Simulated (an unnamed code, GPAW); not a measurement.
**TiI2 (model structure) sheet: optical absorption**

Wanted: the polarisability per area and the absorbance of a TiI2 (model structure) sheet. The structure is a model built here, which may or may not match a known phase. The cell is first relaxed with the unnamed code.

Program: GPAW 26.7.0. Level of theory: DFT, PBE, plane-wave PAW (GPAW data sets), scalar-relativistic, RPA, optical limit. Results are calculated unless marked as measured.

## 1. Starting point

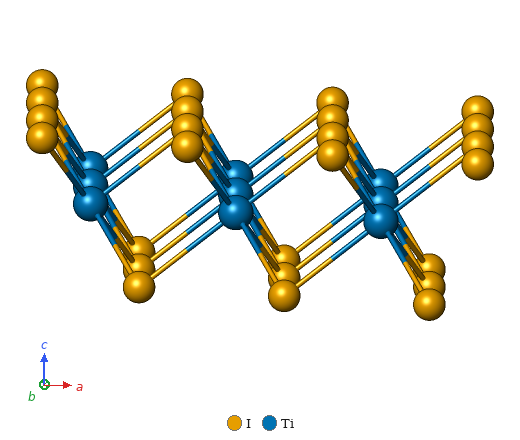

The cell as given, nearly edge on (iodine orange, titanium blue). 3×3×1 cells are drawn. Bonds to atoms that aren't drawn are left out. Some periodic images of atoms are drawn too.

The cell holds 3 atoms: 2 I and 1 Ti. Its edges and angles: a = 3.939 Å, b = 3.939 Å, c = 30.847 Å, α = 90.0°, β = 90.0°, γ = 120.0°. All Br replaced by I in a single layer of TiBr2. Vacuum lies along c. The height across the vacuum is the one that the program set for its solve, not the one typed.

## 2. Relaxation

The structure was built or cut out here, so it is relaxed before any spectrum is computed.

This step: DFT, PBE, plane-wave PAW, default files, scalar-relativistic, relaxation (unnamed code).

The input, input.yaml:

```yaml
crystal:
  lattice:
    - [3.9392795002, 0.0, 0.0]
    - [-1.9696397501, 3.4115161198, 0.0]
    - [0.0, 0.0, 19.246]
  atoms:
    - { symbol: I, position: [0.0, 0.0, 0.59153936] }
    - { symbol: I, position: [0.6666666667, 0.3333333333, 0.40846064] }
    - { symbol: Ti, position: [0.3333333333, 0.6666666667, 0.5] }
  periodic: [true, true, false]
kpoints:
  mp_grid: { grid: [7, 7, 1] }
scf:
  occupations: { method: fermi_dirac, width: 0.05 }
hamiltonian:
  xc: pbe
output:
  forces: true
  stress: true
relax:
  f_tol: 0.02
  max_steps: 50
  cell: {}
```

On the command line:

```sh
dft run input.yaml --threads 1 --pin off --max-ram 4096MiB --backend cpu --events-out ev --progress --plain --runs-dir out
```

Numbers of over 12 decimals in the logs are rounded to 6 here.

The program printed:

```text
Warning: crystal.periodic: the lattice vector that does not repeat stood 0.000° off the slab's normal, 19.246 Å along it as the deck builds it. The run solves the slab on a vector along the normal, 30.847 Å long, with every atom where it was (on the deck's vector they left 15.72 Å outside them, and the widest stretch free of ions among them is 1.76 Å). A fractional position that the run reports is one of the run's ce [...]
crystal.periodic: the lattice vector that does not repeat stood 0.000° off the slab's normal, 19.246 Å along it as the deck builds it. The run solves the slab on a vector along the normal, 30.847 Å long, with every atom where it was (on the deck's vector they left 15.72 Å outside them, and the widest stretch free of ions among them is 1.76 Å). A fractional position that the run reports is one of the run's cell, which [...]
Engine: dft, aarch64-unknown-linux-gnu
Pseudopotentials: kind: paw
Pseudopotential: I, paw, valence charge 17, recommended cutoff 420 eV (normal), I.paw
Pseudopotential: Ti, paw, valence charge 12, recommended cutoff 420 eV (normal), Ti.paw
Functional definition: PBE
  parameter kappa = 0.804
  parameter beta = 0.066725
  exchange = pbe_x(kappa = kappa, mu = beta*pi^2/3)
  correlation = pbe_c(beta = beta)
Crystal: 3 atoms, lattice volume = 414.551 Å³
Basis set: ecut = 420 eV, 8203 PW (Γ), exchange–correlation on 54×54×432 points (8 copies of the dense FFT grid, shifted against one another)
Bands: 28, of which v1, the nominal top of the filled ones, is band 23 counted from 1 (22 counted from 0)
Symmetry: 12 space group operations
Space group: P-3m1 (ITA 164), of the structure as read, at distance tolerance 7.5e-5 Å
k-points: 8 of 49
Non-local potential: I, projectors of the file, l = 0: 2, l = 1: 2, l = 2: 2, l = 3: 2
Non-local potential: Ti, projectors of the file, l = 0: 3, l = 1: 2, l = 2: 3, l = 3: 1
PAW form: soft (Blöchl's): semilocal exchange-correlation on the pseudo side does not see the compensation charge
PAW one-centre angular grid: I, 590 points (default); XC on 64 Gauss nodes
PAW one-centre angular grid: Ti, 590 points (default); XC on 64 Gauss nodes
Initial density: superposition of atomic densities (neutral atoms: chi_scale 0, normalization atom), corrected by the library's trained network
Initial wavefunctions: pseudopotential atomic-orbital guess
Functional: x = pbe(κ = 0.804, μ = 0.219515), c = pbe(β = 0.066725)
SCF iter   1: F=—  HF=-17527.300267 eV  |F-HF|=—  |Δ(HF+E_count)|=         —  Δρ=1.53e-3  dr2=4.10e-2  ethr=1.77e-3  ⟨swp⟩=14.2  Hψ=1494  notcnv=0
preconditioner: auto → LDOS  [metal: Δε(μ)=0.117 eV  Ē_g=7.353 eV  σ=0.050 eV  W_gap=0.47  n_scr=48 (ndim 8)  ℏωp=7.7 eV  f_vac=0.756  D(μ)=2.64/eV (n_scr^D=10)  β→1.0]
SCF iter   2: F=—  HF=-17527.297057 eV  |F-HF|=—  |Δ(HF+E_count)|=   3.21e-3  Δρ=1.31e-3  dr2=2.16e-2  ethr=8.91e-5  ⟨swp⟩=5.1  Hψ=647  notcnv=0
SCF iter   3: F=—  HF=-17527.292403 eV  |F-HF|=—  |Δ(HF+E_count)|=   4.65e-3  Δρ=4.25e-4  dr2=1.50e-3  ethr=4.69e-5  ⟨swp⟩=3.0  Hψ=486  notcnv=0
SCF iter   4: F=—  HF=-17527.292105 eV  |F-HF|=—  |Δ(HF+E_count)|=   2.97e-4  Δρ=9.08e-5  dr2=4.32e-5  ethr=3.26e-6  ⟨swp⟩=3.5  Hψ=533  notcnv=0
SCF iter   5: F=—  HF=-17527.292203 eV  |F-HF|=—  |Δ(HF+E_count)|=   9.77e-5  Δρ=3.33e-5  dr2=6.21e-6  ethr=9.39e-8  ⟨swp⟩=2.9  Hψ=334  notcnv=0
SCF iter   6: F=—  HF=-17527.292207 eV  |F-HF|=—  |Δ(HF+E_count)|=   3.97e-6  Δρ=1.15e-5  dr2=3.94e-7  ethr=1.35e-8  ⟨swp⟩=2.8  Hψ=334  notcnv=0
SCF iter   7: F=-17527.292207 eV  HF=-17527.292207 eV  |F-HF|=5.47e-8  |Δ(HF+E_count)|=   2.51e-7  Δρ=3.03e-6  dr2=2.14e-8  ethr=2.17e-10  ⟨swp⟩=7.5  Hψ=1032  notcnv=0
SCF 1 converged in 7 iterations: F = -17527.292207 eV  dr2 = 2.14e-8
  greatest PAW one-centre occupation: 0.999 electrons in one spin orbital (limit 2), on the I atom at site 1 (counted from 0), in its partial waves of l = 2
relax step   1: F+E_penalty+E_count = -17527.29220726 eV  Δ(F+E_penalty+E_count) = +0.000e0 eV  max|allowed force component| = 2.176e-1 eV/Å  Δτ_max = 0.0000 Å  P = -1.401 N/m  Ω = 414.551 Å³  fix = [c, alpha, beta]  reactions: c +0.000 N/m  (7 SCF iters, dr2 threshold 1.00e-7 eV, accepted)
Crystal: 3 atoms, lattice volume = 405.671 Å³
Basis set: ecut = 420 eV, 8035 PW (Γ), exchange–correlation on 54×54×432 points (8 copies of the dense FFT grid, shifted against one another)
Initial density: handed on by an earlier stage of this run
Initial wavefunctions: those handed on with the density
iter 1 solved again at ethr=8.59e-5 eV; its pass at ethr=3.10e-3 eV (dr2=3.95e-2 eV) is discarded
SCF iter   1: F=—  HF=-17527.316681 eV  |F-HF|=—  |Δ(HF+E_count)|=         —  Δρ=1.86e-3  dr2=4.00e-2  ethr=8.59e-5  ⟨swp⟩=2.1  Hψ=1578  notcnv=0
preconditioner: auto → LDOS  [metal: Δε(μ)=0.108 eV  Ē_g=7.496 eV  σ=0.050 eV  W_gap=0.43  n_scr=36 (ndim 8)  ℏωp=7.8 eV  f_vac=0.760  D(μ)=2.45/eV (n_scr^D=10)  β→1.0]
SCF iter   2: F=—  HF=-17527.312587 eV  |F-HF|=—  |Δ(HF+E_count)|=   4.09e-3  Δρ=1.09e-3  dr2=9.30e-3  ethr=8.59e-5  ⟨swp⟩=3.2  Hψ=398  notcnv=0
SCF iter   3: F=—  HF=-17527.310992 eV  |F-HF|=—  |Δ(HF+E_count)|=   1.59e-3  Δρ=4.28e-4  dr2=1.87e-3  ethr=2.02e-5  ⟨swp⟩=3.0  Hψ=519  notcnv=0
SCF iter   4: F=—  HF=-17527.310705 eV  |F-HF|=—  |Δ(HF+E_count)|=   2.87e-4  Δρ=1.36e-4  dr2=1.46e-4  ethr=4.06e-6  ⟨swp⟩=3.8  Hψ=494  notcnv=0
SCF iter   5: F=—  HF=-17527.310789 eV  |F-HF|=—  |Δ(HF+E_count)|=   8.40e-5  Δρ=5.73e-5  dr2=1.15e-5  ethr=3.18e-7  ⟨swp⟩=2.6  Hψ=270  notcnv=0
SCF iter   6: F=—  HF=-17527.310793 eV  |F-HF|=—  |Δ(HF+E_count)|=   4.46e-6  Δρ=1.13e-5  dr2=3.86e-7  ethr=2.51e-8  ⟨swp⟩=2.9  Hψ=359  notcnv=0
SCF iter   7: F=-17527.310794 eV  HF=-17527.310794 eV  |F-HF|=7.96e-8  |Δ(HF+E_count)|=   5.79e-7  Δρ=3.04e-6  dr2=2.19e-8  ethr=6.52e-10  ⟨swp⟩=7.0  Hψ=943  notcnv=0
SCF 2 converged in 7 iterations: F = -17527.310794 eV  dr2 = 2.19e-8
relax step   2: F+E_penalty+E_count = -17527.31079397 eV  Δ(F+E_penalty+E_count) = -1.859e-2 eV  max|allowed force component| = 1.532e-1 eV/Å  Δτ_max = 0.0428 Å  P = -0.245 N/m  Ω = 405.671 Å³  energy of the carried Pulay correction = +2.112e-4 eV  fix = [c, alpha, beta]  reactions: c -0.000 N/m  (7 SCF iters, dr2 threshold 3.00e-7 eV, accepted)
Crystal: 3 atoms, lattice volume = 398.818 Å³
Basis set: ecut = 420 eV, 7879 PW (Γ), exchange–correlation on 54×54×432 points (8 copies of the dense FFT grid, shifted against one another)
iter 1 solved again at ethr=2.64e-6 eV; its pass at ethr=3.10e-3 eV (dr2=1.21e-3 eV) is discarded
SCF iter   1: F=—  HF=-17527.319947 eV  |F-HF|=—  |Δ(HF+E_count)|=         —  Δρ=8.71e-4  dr2=1.34e-3  ethr=2.64e-6  ⟨swp⟩=3.1  Hψ=1778  notcnv=0
preconditioner: auto → LDOS  [insulator: Δε(μ)=0.154 eV  Ē_g=7.563 eV  σ=0.050 eV  W_gap=0.53  n_scr=36 (ndim 8)  ℏωp=7.9 eV  f_vac=0.757  D(μ)=2.21/eV (n_scr^D=8)  ε∞_Penn≈2.1  β→1.0]
SCF iter   2: F=—  HF=-17527.319913 eV  |F-HF|=—  |Δ(HF+E_count)|=   3.36e-5  Δρ=1.47e-4  dr2=2.45e-4  ethr=2.64e-6  ⟨swp⟩=2.5  Hψ=333  notcnv=0
SCF iter   3: F=—  HF=-17527.320023 eV  |F-HF|=—  |Δ(HF+E_count)|=   1.10e-4  Δρ=1.31e-4  dr2=1.55e-4  ethr=5.32e-7  ⟨swp⟩=3.0  Hψ=454  notcnv=0
SCF iter   4: F=—  HF=-17527.319986 eV  |F-HF|=—  |Δ(HF+E_count)|=   3.70e-5  Δρ=3.28e-5  dr2=6.03e-6  ethr=3.37e-7  ⟨swp⟩=3.0  Hψ=443  notcnv=0
SCF iter   5: F=—  HF=-17527.319989 eV  |F-HF|=—  |Δ(HF+E_count)|=   2.51e-6  Δρ=1.13e-5  dr2=6.02e-7  ethr=1.31e-8  ⟨swp⟩=3.1  Hψ=490  notcnv=0
SCF iter   6: F=-17527.319989 eV  HF=-17527.319989 eV  |F-HF|=5.57e-8  |Δ(HF+E_count)|=   5.79e-7  Δρ=2.28e-6  dr2=1.91e-8  ethr=6.52e-10  ⟨swp⟩=7.2  Hψ=930  notcnv=0
SCF 3 converged in 6 iterations: F = -17527.319989 eV  dr2 = 1.91e-8
relax step   3: F+E_penalty+E_count = -17527.31998937 eV  Δ(F+E_penalty+E_count) = -9.195e-3 eV  max|allowed force component| = 3.026e-2 eV/Å  Δτ_max = 0.0338 Å  P = -0.160 N/m  Ω = 398.818 Å³  energy of the carried Pulay correction = +3.773e-4 eV  fix = [c, alpha, beta]  reactions: c -0.000 N/m  (6 SCF iters, dr2 threshold 3.00e-7 eV, accepted)
[...]
relax step   4: F+E_penalty+E_count = -17527.32112535 eV  Δ(F+E_penalty+E_count) = -1.136e-3 eV  max|allowed force component| = 1.317e-4 eV/Å  Δτ_max = 0.0119 Å  P = -0.043 N/m  Ω = 395.476 Å³  energy of the carried Pulay correction = +4.594e-4 eV  fix = [c, alpha, beta]  reactions: c -0.000 N/m  (6 SCF iters, dr2 threshold 5.72e-8 eV, accepted)
Initial wavefunctions: pseudopotential atomic-orbital guess (no wavefunctions were taken with the density)
iter 1 solved again at ethr=2.10e-7 eV; its pass at ethr=3.10e-3 eV (dr2=9.67e-5 eV) is discarded
SCF iter   1: F=—  HF=-17527.320537 eV  |F-HF|=—  |Δ(HF+E_count)|=         —  Δρ=1.91e-5  dr2=2.31e-7  ethr=2.10e-7  ⟨swp⟩=6.0  Hψ=2384  notcnv=0
preconditioner: auto → LDOS  [insulator: Δε(μ)=0.147 eV  Ē_g=7.552 eV  σ=0.050 eV  W_gap=0.52  n_scr=36 (ndim 8)  ℏωp=7.9 eV  f_vac=0.756  D(μ)=2.18/eV (n_scr^D=8)  ε∞_Penn≈2.1  β→1.0]
SCF iter   2: F=—  HF=-17527.320613 eV  |F-HF|=—  |Δ(HF+E_count)|=   7.61e-5  Δρ=6.90e-6  dr2=1.45e-7  ethr=5.03e-10  ⟨swp⟩=4.1  Hψ=556  notcnv=0
SCF iter   3: F=—  HF=-17527.320613 eV  |F-HF|=—  |Δ(HF+E_count)|=   8.43e-8  Δρ=2.10e-6  dr2=9.44e-9  ethr=3.16e-10  ⟨swp⟩=2.9  Hψ=425  notcnv=0
SCF iter   4: F=—  HF=-17527.320613 eV  |F-HF|=—  |Δ(HF+E_count)|=   2.61e-8  Δρ=6.48e-7  dr2=1.91e-9  ethr=2.05e-11  ⟨swp⟩=3.0  Hψ=511  notcnv=0
SCF iter   5: F=—  HF=-17527.320613 eV  |F-HF|=—  |Δ(HF+E_count)|=   8.59e-9  Δρ=2.90e-7  dr2=3.39e-10  ethr=4.14e-12  ⟨swp⟩=3.4  Hψ=480  notcnv=0
SCF iter   6: F=—  HF=-17527.320613 eV  |F-HF|=—  |Δ(HF+E_count)|=   1.39e-9  Δρ=8.95e-8  dr2=4.93e-11  ethr=1.00e-12  ⟨swp⟩=3.9  Hψ=486  notcnv=0
SCF iter   7: F=-17527.320613 eV  HF=-17527.320613 eV  |F-HF|=6.55e-11  |Δ(HF+E_count)|=   1.06e-9  Δρ=2.39e-8  dr2=2.28e-12  ethr=1.00e-12  ⟨swp⟩=9.0  Hψ=1283  notcnv=0
SCF 5 converged in 7 iterations: F = -17527.320613 eV  dr2 = 2.28e-12
relax step   5: F+E_penalty+E_count = -17527.32061280 eV  Δ(F+E_penalty+E_count) = +5.126e-4 eV  max|allowed force component| = 2.348e-4 eV/Å  Δτ_max = 0.0000 Å  P = -0.041 N/m  Ω = 395.476 Å³  fix = [c, alpha, beta]  reactions: c -0.000 N/m  stress off target by 4.07e-2 N/m on what of the cell is left free  SCF on the basis re-selected at this cell (its energy is not comparable with the rows above)  (7 SCF iters)
basis re-selected at this cell: Δ(F+E_penalty+E_count) = +5.126e-4 eV, ΔP = +0.003 N/m vs the last step (what re-selecting the basis moved, of the pressure what is left beyond the Pulay correction that the steps carried, after the strain that the cell walked since its last selection, with what the two solves' SCF thresholds leave and, on support functions, any second-order correction that the steps lacked; it is no m [...]
SCF converged after 7 iterations
Free energy (F): -17527.320613 eV
Harris-Foulkes:  -17527.320613 eV  (|F-HF|=6.55e-11)
Internal energy: -17527.301399 eV  (E = F + TS)
E sigma→0 (E₀):  -17527.311006 eV
Entropy (-TS):   -0.019214 eV (-6.405 meV/atom)
Fermi energy:    -3.523264 eV
--- Per-component energies (eV) ---
  E_band       = -1521.042580
  E_kinetic    = 649.904609
  E_local      = -92233.670060  (includes V_loc(G=0)·N_el)
  E_nonlocal   = -170.349354
  E_hartree    = 45808.825121
  E_xc         = -352.953022
  E_vxc        = -378.399760  (∫ρ·V_xc dr)
  E_paw        = -10681.668400  (= ΣΔE_a)
  E_vpaw       = -1006.178376  (= ΣTr[D̂ρ^β])
  E_aug_tail   = 0.000108  (compensation charges beyond the density's cutoff)
  E_ewald      = 39452.609599
  E_smearing   = -0.019214  (= −TS)
  E_closure    = 0.000000  (closes the sum)
  Σ components = -17527.320613   (vs F -17527.320613, Δ=0.00e0)
--- Forces (eV/Å), atoms counted from 1 ---
  atom   1  I     -0.00000000     0.00000000     0.00023483
  atom   2  I      0.00000000    -0.00000000    -0.00023483
  atom   3  Ti    -0.00000000     0.00000000     0.00000000
  max |Σ_I F_I| component: 1.16e-18 eV/Å
--- 2D stress c σ (N/m, compression-positive) ---
       -0.040745       0.000000       0.000000
        0.000000      -0.040745      -0.000000
        0.000000      -0.000000      -0.000000
  P = ½ c Tr σ = -0.0407 N/m
--- Relaxed structure (4 steps of the walk, 4 accepted, 1 SCFs on fresh bases) ---
  F+E_penalty+E_count = -17527.32061280 eV   max|allowed force component| = 2.348e-4 eV/Å   (the final SCF, on the basis selected at the relaxed cell)
  cell:  # Å, volume = 395.4760 Å³
    - [3.847581, 0.0, 0]
    - [-1.923791, 3.332103, 0]
    - [0, 0, 30.84706609024]
  atoms:
    - { symbol: I, position: [0, 0, 0.369164] }
    - { symbol: I, position: [0.666667, 0.333333, 0.254753] }
    - { symbol: Ti, position: [0.333333, 0.666667, 0.311958] }
```

It took 26 s on 1 thread of Arm Neoverse V2, shared host; peak memory 0.57 GiB.

With the open boundary the program solves in a cell lengthened to 30.8 Å along the normal; volumes below are of that cell.

Step by step:

| step | energy less that of the first step (eV) | largest force component (eV/Å) | volume (Å³) |
| --- | --- | --- | --- |
| 1 | 0.0000 | 0.2176 | 414.55 |
| 2 | -0.0186 | 0.1532 | 405.67 |
| 3 | -0.0278 | 0.0303 | 398.82 |
| 4 | -0.0289 | 0.0001 | 395.48 |
| 5* | -0.0284 | 0.0002 | 395.48 |

Relaxation steps marked * repeat the geometry before them on a plane-wave basis chosen anew for their cell, so energy and pressure can jump there.

Forces are held to the 12 operations that the run works with; a distortion that breaks them can't arise in this run.

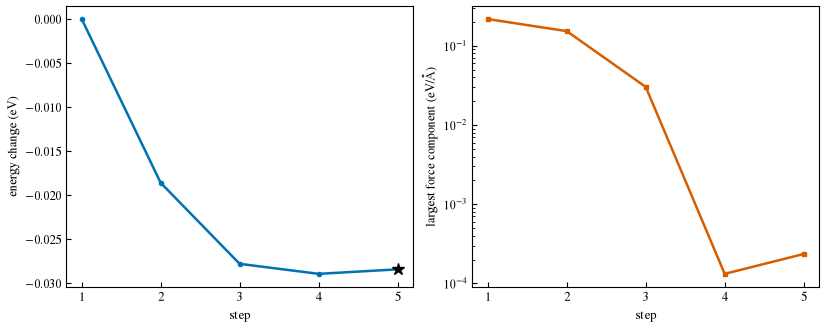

Energy and largest force along the relaxation. Stars mark steps on a basis chosen anew.

| cell as run | before | after | change |
| --- | --- | --- | --- |
| a (Å) | 3.939 | 3.848 | -2.3 % |
| b (Å) | 3.939 | 3.848 | -2.3 % |

The relaxed structure:

```xyz
3
Lattice="3.8476 0.0000 0.0000 -1.9238 3.3321 0.0000 0.0000 0.0000 30.8471" Properties=species:S:1:pos:R:3
I     0.0000    0.0000   11.3876
I     1.9238    1.1107    7.8584
Ti    0.0000    2.2214    9.6230
```

The relaxation ends with a largest force component of 2.3e-4 eV/Å.

(Part 1 of 2 ends here.)

[Machine, clock and banner lines and Python warnings are left out of the logs.]

[Logs are printed without paths, hosts, clocks, repeated set-up lines and the standing remarks that a program may print on its own settings, such as how far it seeks lower states.]

[Hosts, paths, dates, database ids (printed as entryN), source tags and the programs' standing remarks are cut or masked in the printed files.]
